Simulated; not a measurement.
**Single-point calculation, with input and output: CH₃BF₂**

- system: CH₃BF₂
- method: RKS PBE-D4/def2-TZVPP

The geometry comes from this level: PBE0-D4/def2-TZVP.

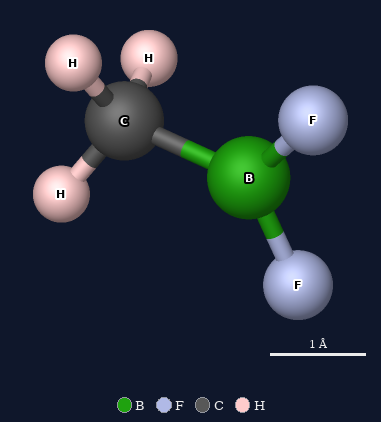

The structure as given in the input (ball-and-stick view, seen at a tilt). Bond lengths as drawn: B–C 1.55 Å, B–F 1.32 Å and C–H 1.09 to 1.10 Å.

### Input file
```yaml
crystal:
  periodic: [false, false, false]
  atoms:
    - {symbol: B, position_ang: [-0.684074, -0.235666, -0.318280]}
    - {symbol: F, position_ang: [-0.395491, -0.730414, -1.510812]}
    - {symbol: F, position_ang: [-1.486553, 0.816069, -0.309852]}
    - {symbol: C, position_ang: [-0.139778, -0.869759, 0.992747]}
    - {symbol: H, position_ang: [-0.050713, -0.137672, 1.796181]}
    - {symbol: H, position_ang: [0.817721, -1.369037, 0.840088]}
    - {symbol: H, position_ang: [-0.848176, -1.633883, 1.333444]}
basis:
  gaussian: {orbitals: def2-TZVPP}
hamiltonian: {xc: pbe, dispersion: d4}
```

Command:
```bash
dft run in.yaml --threads 4 --pin off --events-out ev --progress --plain --max-ram 9574MiB
```

### Log
```
Functional definition: PBE
  name "PBE"
  cite "Perdew, Burke & Ernzerhof, Phys. Rev. Lett. 77, 3865 (1996) doi:10.1103/PhysRevLett.77.3865"
  parent pbe
  parameter kappa = 0.804
  parameter beta = 0.06672455060314922
  exchange = pbe_x(kappa = kappa, mu = beta*pi^2/3)
  correlation = pbe_c(beta = beta)
838 factors; their error is unknown
mean field evaluation 1: about -7185.9468 eV, gradient 6.8e1 eV
mean field evaluation 2: about -7176.6156 eV, gradient 9.1e1 eV
mean field evaluation 4: about -7194.8276 eV, gradient 7.2e0 eV
mean field evaluation 8: about -7194.9174 eV, gradient 3.4e-2 eV
mean field evaluation 16: about -7194.9039 eV, gradient 3.4e-5 eV
mean field -7194.90386393 eV, -264.4078401184 hartree, gradient 3.4e-5 eV, S^2 0.000000; 0 other end points of the search recorded, 0 dependent functions left out
reference -7194.90390274 eV, -264.4078415447 hartree; 16, 16 occupied and 150, 150 virtual orbitals, 838 factors
Total energy: -7194.98554875 eV, -264.4108419802 hartree
```

### Results in brief

```json
{"quantity": "outcome", "value": "converged"}
{"quantity": "total energy", "value": "−7194.9855 eV"}
{"quantity": "mean-field energy", "value": "−7194.9039 eV"}
{"quantity": "dispersion energy", "value": "−0.0816 eV"}
{"quantity": "SCF solution under orbital rotations", "value": "stable"}
{"quantity": "hardware", "value": "4 threads of Arm Neoverse V1, 23 GiB of memory available, shared host"}
{"quantity": "wall time", "value": "0.85 s (CPU time 2.9 s)"}
{"quantity": "peak memory", "value": "0.46 GiB"}
```
